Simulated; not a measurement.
# SiH2 (singlet): from Hartree-Fock to the top rungs at distance Si1–H2 = 2.123 Å, cc-pVDZ, part 2 of 2

Gaussian basis; cc-pVDZ, core rule «outside noble gas», up to 5 orbitals frozen.

**13. CASSCF and NEVPT2, 6 electrons in 6 orbitals**

in.yaml

```yaml
crystal:
  periodic: [false, false, false]
  atoms:
    - {symbol: Si, position_ang: [0.000000, -0.085474, 0.014294]}
    - {symbol: H, position_ang: [0.000000, 1.399830, -1.502611]}
    - {symbol: H, position_ang: [0.000000, 0.981830, 1.104306]}
basis:
  gaussian: {orbitals: cc-pVDZ}
correlation: {method: sc_nevpt2, electrons: outside_noble_gas, active_space: {window: {electrons: 6, orbitals: 6}, shells: [{species: H, l: s, shell: 1}, {species: Si, l: s, shell: 3}, {species: Si, l: p, shell: 3}]}}
```

Launch:

```bash
$ dft run in.yaml --threads 1 --pin off --events-out ev --progress --plain --max-ram 2393MiB
```

The log of the run:

```text
Functional definition: HF
  name "HF"
  cite "Fock, Z. Phys. 61, 126 (1930) doi:10.1007/BF01340294"
  parent pbe
  exchange = exact_x
  correlation = 0
508 factors; integrals over basis functions are off by at most 1.4e-7 eV
mean field evaluation 1: about -7889.9620 eV, gradient 8.2e0 eV
mean field evaluation 2: about -7889.9630 eV, gradient 8.2e0 eV
mean field evaluation 4: about -7890.3979 eV, gradient 6.6e-1 eV
mean field evaluation 8: about -7890.4021 eV, gradient 3.4e-4 eV
mean field -7890.40213326 eV, -289.9669300906 hartree, gradient 8.8e-7 eV, S^2 0.000000; 0 other end points of the search recorded, 0 dependent functions left out; unrestricted orbitals would lower it
reference -7890.40213326 eV, -289.9669300906 hartree; 8, 8 occupied and 20, 20 virtual orbitals, 508 factors
state -7892.11674407 eV, -290.0299408757 hartree
state -7892.11674407 eV, -290.0299408757 hartree; corrected -7893.31388811 eV, -290.0739351078 hartree
Total energy: -7893.31388811 eV, -290.0739351078 hartree
Checks for a lower state left out: starts, orbital_swaps
```

Wall time 0.39 s (1 thread of Arm Neoverse V1, shared host).

From the report: 200 determinants; active occupations 1.98, 1.93, 1.89, 0.09, 0.07, 0.02.

**14. Full CI**

in.yaml

```yaml
crystal:
  periodic: [false, false, false]
  atoms:
    - {symbol: Si, position_ang: [0.000000, -0.085474, 0.014294]}
    - {symbol: H, position_ang: [0.000000, 1.399830, -1.502611]}
    - {symbol: H, position_ang: [0.000000, 0.981830, 1.104306]}
basis:
  gaussian: {orbitals: cc-pVDZ}
correlation: {method: fci, electrons: outside_noble_gas}
```

Launched as before.

The log of the run:

```text
Functional definition: HF
  name "HF"
  cite "Fock, Z. Phys. 61, 126 (1930) doi:10.1007/BF01340294"
  parent pbe
  exchange = exact_x
  correlation = 0
508 factors; integrals over basis functions are off by at most 1.4e-7 eV
mean field evaluation 1: about -7889.9620 eV, gradient 8.2e0 eV
mean field evaluation 2: about -7889.9630 eV, gradient 8.2e0 eV
mean field evaluation 4: about -7890.3979 eV, gradient 6.6e-1 eV
mean field evaluation 8: about -7890.4021 eV, gradient 3.4e-4 eV
mean field -7890.40213326 eV, -289.9669300906 hartree, gradient 8.8e-7 eV, S^2 0.000000; 0 other end points of the search recorded, 0 dependent functions left out; unrestricted orbitals would lower it
5 core orbitals not correlated: weight in the atoms' cores, before any rotation towards them, 1.000 or more for the frozen orbitals, at most 0.000 for the correlated occupied ones
reference -7890.40213326 eV, -289.9669300906 hartree; 3, 3 occupied and 20, 20 virtual orbitals, 508 factors
state -7893.87305894 eV, -290.0944842567 hartree
Total energy: -7893.87305894 eV, -290.0944842567 hartree
```

Wall time 5 s (1 thread of Arm Neoverse V1, shared host).

From the report: 1,573,121 determinants, symmetry A'.

**15. Natural occupations**

Natural occupations of the FCI state about the gap (report; correlated orbitals 1 to 10): 1.956, 1.915, 1.870, 0.102, 0.060, 0.033, 0.012, 0.009, 0.008, 0.007. The count of effectively unpaired electrons, Σ n²(2 − n)², is 0.15; a single determinant of this spin has 0.

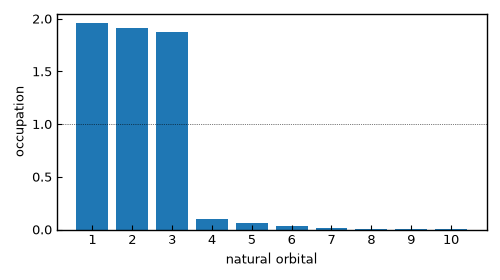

Natural occupations of the FCI state.

**16. All levels against the top one**

The yardstick is full CI for this spin, exact in this basis with these frozen cores. Rows without a time come out of other runs: HF, MP2 and CCSD of CCSD(T), CCSDT of CCSDT(Q), CASSCF and MRCISD of the multireference runs.

| method | energy from the lowest RHF (kJ/mol) | from FCI (kJ/mol) | time |
| --- | --- | --- | --- |
| RHF | 0.0 | +334.9 |  |
| UHF | -4.5 | +330.4 | 0.3 s |
| RMP2 | -237.5 | +97.4 |  |
| CISD | -306.6 | +28.3 | 0.39 s |
| RCCSD | -324.0 | +10.9 |  |
| RCCSD(T) | -332.3 | +2.6 | 0.24 s |
| BCCD(T) | -332.2 | +2.7 | 0.3 s |
| RCCSDT | -334.5 | +0.4 |  |
| RCCSDT(Q) | -334.8 | +0.1 | 0.72 s |
| RCCSDTQ | -334.9 | 0.0 | 5.5 s |
| CASSCF pair | -72.5 | +262.4 |  |
| NEVPT2 pair | -260.3 | +74.6 | 0.27 s |
| MRCISD pair | -320.0 | +14.9 |  |
| MRCISD+Q pair | -339.3 | -4.4 | 0.54 s |
| CASSCF valence | -165.4 | +169.5 |  |
| NEVPT2 valence | -280.9 | +54.0 | 0.39 s |
| MRCISD valence | -326.8 | +8.1 |  |
| MRCISD+Q valence | -333.5 | +1.4 | 0.69 s |
| FCI | -334.9 | 0 | 5 s |

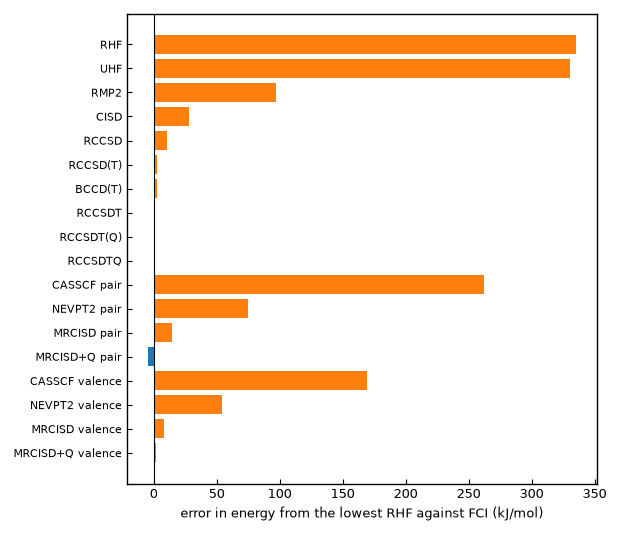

Error of each method against FCI.

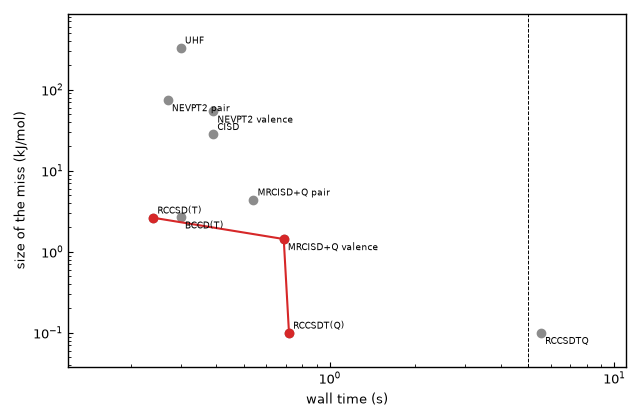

Accuracy for the time spent; red marks the levels that beat every quicker one drawn (of those quicker than the yardstick), and the dashed line is the time of FCI. Misses under 0.1 kJ/mol are drawn at that value. Times are from a shared host. Runs this short are mostly start-up, so their order is noise.

Not comparable, so not listed: CCSD(T) on UHF; CCSDT(Q) on UHF (they don't share determinant, frozen orbitals or solution with the rows shown, or repeat one).

**17. Results**

What follows sums up all 2 parts.

```
                         quantity                                                            value
         FCI below the RHF energy                                                       -3.4709 eV
                    RMP2 from FCI                                                     +97.4 kJ/mol
                   RCCSD from FCI                                                     +10.9 kJ/mol
                RCCSD(T) from FCI                                                      +2.6 kJ/mol
               RCCSDT(Q) from FCI                                                      +0.1 kJ/mol
             NEVPT2 pair from FCI                                                     +74.6 kJ/mol
           MRCISD+Q pair from FCI                                                      -4.4 kJ/mol
          NEVPT2 valence from FCI                                                     +54.0 kJ/mol
levels within 1 kcal/mol (43 meV)  RCCSD(T), BCCD(T), RCCSDT, RCCSDT(Q), RCCSDTQ, MRCISD+Q valence
                    T1 diagnostic                                                            0.022
   effectively unpaired electrons                                                             0.15
```

In words: RCCSD(T) misses by +2.6 kJ/mol, 0.8 % of the correlation energy. MRCISD+Q pair falls below full CI: the +Q correction isn't variational, and the cores differ from full CI's. One determinant dominates. Of the multireference levels listed MRCISD+Q valence comes nearest in total energy (+1.4 kJ/mol), which doesn't show that its space is the better one. These misses are within one basis, not against nature.
